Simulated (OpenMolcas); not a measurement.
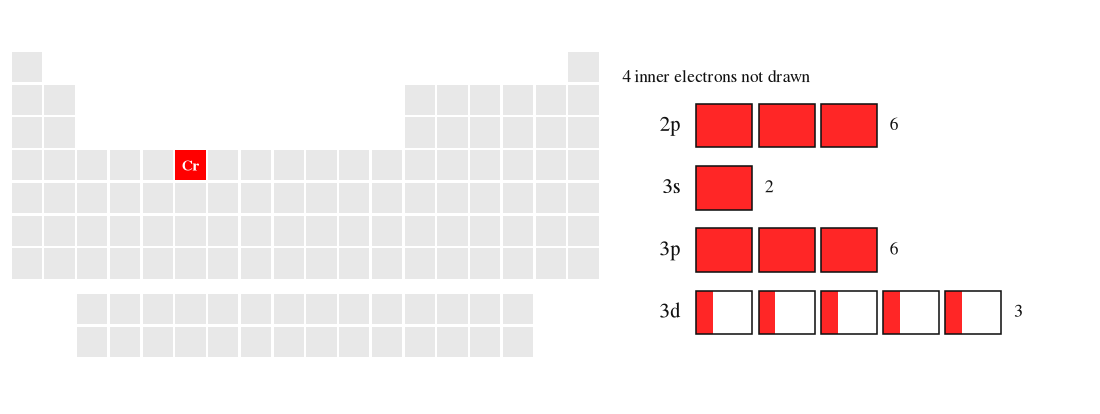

Left, the place of chromium in the periodic table; right, the outer shells of the leading configuration of the lowest level: a box for each of the 2l + 1 orbitals, shaded by the share of the shell that is filled, with the electron count at the right.

**Cr³⁺: multiconfigurational calculation (part 1 of 2)**

System: Cr³⁺, among 6 point charges of −2 e at 1.99 Å, octahedron (Oh), whose field is part of the energies.
Method: state-averaged CASSCF, active space 3 electrons in the shell 3d, basis ANO-RCC-VDZP, DKH2 scalar Hamiltonian, spin-orbit coupling by RASSI with atomic mean-field integrals (OpenMolcas).

Input file:
```
&GATEWAY
Coord
1

Cr 0.0 0.0 0.0
Basis=ANO-RCC-VDZP
Group=XYZ
NoMove
AngMom=0.0 0.0 0.0
AMFI
XField
3 Angstrom 0
1.990000 0.000000 0.000000 -2.000000
0.000000 1.990000 0.000000 -2.000000
0.000000 0.000000 1.990000 -2.000000
&SEWARD
&RASSCF
FileOrb=start.orb
Symmetry=1
Spin=4
nActEl=3 0 0
Inactive=3 6
Ras2=5 0
CIRoot=10 10 1
SDav=10
CIMx=300
Iter=120 100
PrWF=0.3
OrbListing=Nothing
MaxOrb=0
>>> COPY $Project.JobIph JOB001
&RASSCF
FileOrb=start.orb
Symmetry=1
Spin=2
nActEl=3 0 0
Inactive=3 6
Ras2=5 0
CIRoot=40 40 1
SDav=40
CIMx=300
Iter=120 100
PrWF=0.3
OrbListing=Nothing
MaxOrb=0
>>> COPY $Project.JobIph JOB002
&RASSI
NrOfJobIphs=2 10 40
1 2 3 4 5 6 7 8 9 10
1 2 3 4 5 6 7 8 9 10 11 12 13 14 15 16 17 18 19 20 21 22 23 24 25 26 27
28 29 30 31 32 33 34 35 36 37 38 39 40
IphNames
JOB001
JOB002
EJob
SpinOrbit
DIPRint=1.0
SOCoupling=1000.0
Subsets=2
Property=9
'ANGMOM' 1 'ANGMOM' 2 'ANGMOM' 3 'MLTPL  1' 1 'MLTPL  1' 2 'MLTPL  1' 3
'AMFI' 1 'AMFI' 2 'AMFI' 3
SOProperty=3
'ANGMOM' 1 'ANGMOM' 2 'ANGMOM' 3
```

The file start.orb holds starting orbitals from an earlier step. A driver script formed the levels outside the program, from RASSI's spin-orbit matrix and the active-space energies, averaged over the components of each term or state.

Launched with:
```bash
OMP_NUM_THREADS=1 MOLCAS_MEM=1689 MOLCAS_PROJECT=a pymolcas a.inp > a.log  # once for each step of the input, in one work folder
```

Log (extracts):
```
--- SEWARD ---
Basis set label: CR.ANO-RCC...5S4P2D1F.

      Electronic valence basis set:
      ------------------
      Associated Effective Charge  24.000000 au
      Associated Actual Charge     24.000000 au
      Nuclear Model: Point charge

      Shell  nPrim  nBasis  Cartesian Spherical Contaminant
         s      21       5        X
         p      15       4        X
         d      10       2                 X
         f       6       1                 X
                  Relativistic Douglas-Kroll-Hess integrals:
                    - DKH order of Hamiltonian: 2
                    - DKH order of Properties : 0
                  Atomic mean-field integrals
--- RASSCF ---
Wave function specifications:
      -----------------------------

      Number of closed shell electrons          18
      Number of electrons in active shells       3
      Max number of holes in RAS1 space          0
      Max nr of electrons in RAS3 space          0
      Number of inactive orbitals                9
      Number of active orbitals                  5
      Number of secondary orbitals              20
      Spin quantum number                      1.5
      State symmetry                             1
Orbital specifications:
      -----------------------

      Symmetry species                           1   2
                                                ag  au
      Frozen orbitals                            0   0
      Inactive orbitals                          3   6
      Active orbitals                            5   0
      RAS1 orbitals                              0   0
      RAS2 orbitals                              5   0
      RAS3 orbitals                              0   0
      Secondary orbitals                         7  13
      Deleted orbitals                           0   0
      Number of basis functions                 15  19
      Number of CSFs                            10
      Number of root(s) required                10
      Iter CI   SX   CI       RASSCF       Energy    max ROT     max BLB   max BLB  Level Ln srch  Step   QN
          iter iter root      energy       change     param      element    value   shift minimum  type update
 Nr of preliminary CI iterations:   1
      Total energies have been shifted. Add                -1000.00 au
        1   1    6    0   -57.07287140    0.00E+00  -2.22E-01*   4  10 2 -3.81E-01*  0.15   0.00    SX    NO
        2   1    6    0   -57.29505452   -2.22E-01*  4.07E-02    5  11 2  1.99E-01*  0.43   0.00    SX    NO
        3   1    6    0   -57.31204186   -1.70E-02* -1.80E-02    4  10 2 -3.07E-02*  0.34   0.00    SX    NO
        4   1    5    0   -57.31334697   -1.31E-03*  4.34E-03    6  12 2  1.67E-02*  0.37   0.00    SX    NO
        5   1    5    0   -57.31348560   -1.39E-04* -1.34E-03    6  12 2 -3.94E-03*  0.36   0.77    QN   YES
        6   1    4    0   -57.31350113   -1.55E-05*  1.00E-04    3  10 1  2.10E-04*  0.36   1.02    QN   YES
        7   1    4    0   -57.31350121   -7.93E-08*  2.47E-05    3  10 1  6.43E-05   0.36   1.27    QN   YES
        8   1    3    0   -57.31350121   -4.28E-09  -9.44E-07    6   9 2 -2.07E-06   0.36   1.01    QN   YES
      Convergence after  8 iterations
        9   1    3    0   -57.31350121   -5.00E-12  -9.44E-07    6   9 2 -3.47E-07   0.36   1.01    QN   YES
      Natural orbitals and occupation numbers for root  1
      sym 1:   1.000000   1.000000  -0.000000   1.000000   0.000000
      Natural orbitals and occupation numbers for root  2
      sym 1:   1.000000   0.958163   0.041837   0.041837   0.958163
      Natural orbitals and occupation numbers for root  3
      sym 1:   1.000000   0.957006   0.957006   0.042994   0.042994
::    RASSCF root number  1 Total energy:  -1057.36488936
::    RASSCF root number  2 Total energy:  -1057.34199698
::    RASSCF root number  3 Total energy:  -1057.34199698
::    RASSCF root number  4 Total energy:  -1057.34199698
::    RASSCF root number  5 Total energy:  -1057.32433337
::    RASSCF root number  6 Total energy:  -1057.32433337
::    RASSCF root number  7 Total energy:  -1057.32433337
::    RASSCF root number  8 Total energy:  -1057.25704391
::    RASSCF root number  9 Total energy:  -1057.25704391
::    RASSCF root number 10 Total energy:  -1057.25704391
--- RASSCF ---
Wave function specifications:
      -----------------------------

      Number of closed shell electrons          18
      Number of electrons in active shells       3
      Max number of holes in RAS1 space          0
      Max nr of electrons in RAS3 space          0
      Number of inactive orbitals                9
      Number of active orbitals                  5
      Number of secondary orbitals              20
      Spin quantum number                      0.5
      State symmetry                             1
Orbital specifications:
      -----------------------

      Symmetry species                           1   2
                                                ag  au
      Frozen orbitals                            0   0
      Inactive orbitals                          3   6
      Active orbitals                            5   0
      RAS1 orbitals                              0   0
      RAS2 orbitals                              5   0
      RAS3 orbitals                              0   0
      Secondary orbitals                         7  13
      Deleted orbitals                           0   0
      Number of basis functions                 15  19
      Number of CSFs                            40
      Number of root(s) required                40
      Iter CI   SX   CI       RASSCF       Energy    max ROT     max BLB   max BLB  Level Ln srch  Step   QN
          iter iter root      energy       change     param      element    value   shift minimum  type update
 Nr of preliminary CI iterations:   1
      Total energies have been shifted. Add                -1000.00 au
        1   1    3    0   -57.19844485    0.00E+00   1.51E-02    4  11 1 -1.23E-02*  0.35   0.00    SX    NO
        2   1    5    0   -57.19948393   -1.04E-03*  1.41E-03    6  10 2 -1.38E-02*  0.34   0.00    SX    NO
        3   1    5    0   -57.19956658   -8.26E-05*  1.40E-03    1  10 2 -1.48E-03*  0.34   0.00    SX    NO
        4   1    5    0   -57.19957414   -7.57E-06* -1.99E-04    6  10 2 -1.27E-03*  0.34   0.00    SX    NO
        5   1    4    0   -57.19957489   -7.50E-07* -1.06E-04    6  10 2  2.43E-04*  0.34   0.79    QN   YES
        6   1    4    0   -57.19957498   -8.78E-08*  1.60E-05    3  10 1 -2.04E-05   0.34   1.07    QN   YES
        7   1    3    0   -57.19957498   -1.46E-09   1.56E-06    3  10 1 -5.24E-06   0.34   1.12    QN   YES
      Convergence after  7 iterations
        8   1    3    0   -57.19957498   -2.77E-11   1.56E-06    6   7 2  2.09E-07   0.34   1.12    QN   YES
      Natural orbitals and occupation numbers for root  1
      sym 1:   0.906260   0.938124   0.061361   0.997698   0.096557
      Natural orbitals and occupation numbers for root  2
      sym 1:   0.988462   0.956597   0.096557   0.897023   0.061361
      Natural orbitals and occupation numbers for root  3
      sym 1:   0.961461   0.922859   0.155968   0.864874   0.094838
::    RASSCF root number  1 Total energy:  -1057.27592523
::    RASSCF root number  2 Total energy:  -1057.27592523
::    RASSCF root number  3 Total energy:  -1057.27238199
::    RASSCF root number  4 Total energy:  -1057.27238199
::    RASSCF root number  5 Total energy:  -1057.27238199
::    RASSCF root number  6 Total energy:  -1057.26355176
::    RASSCF root number  7 Total energy:  -1057.25665978
::    RASSCF root number  8 Total energy:  -1057.25665978
::    RASSCF root number  9 Total energy:  -1057.25665978
::    RASSCF root number 10 Total energy:  -1057.24348994
::    RASSCF root number 11 Total energy:  -1057.24348994
::    RASSCF root number 12 Total energy:  -1057.24348994
::    RASSCF root number 13 Total energy:  -1057.24244250
::    RASSCF root number 14 Total energy:  -1057.24244250
::    RASSCF root number 15 Total energy:  -1057.24244250
::    RASSCF root number 16 Total energy:  -1057.23368292
::    RASSCF root number 17 Total energy:  -1057.23368292
::    RASSCF root number 18 Total energy:  -1057.22393570
::    RASSCF root number 19 Total energy:  -1057.22393570
::    RASSCF root number 20 Total energy:  -1057.22393570
::    RASSCF root number 21 Total energy:  -1057.21826212
::    RASSCF root number 22 Total energy:  -1057.21826212
::    RASSCF root number 23 Total energy:  -1057.21826212
::    RASSCF root number 24 Total energy:  -1057.21111862
::    RASSCF root number 25 Total energy:  -1057.21111862
::    RASSCF root number 26 Total energy:  -1057.21111862
::    RASSCF root number 27 Total energy:  -1057.19568630
::    RASSCF root number 28 Total energy:  -1057.19568630
::    RASSCF root number 29 Total energy:  -1057.15955640
::    RASSCF root number 30 Total energy:  -1057.15666153
```

(Continued in part 2.) Outcome of the run: converged.

The OpenMolcas run behind this took 8.9 s (wall time) on one thread of Arm Neoverse V2. The host was shared with other jobs, which can slow a run.
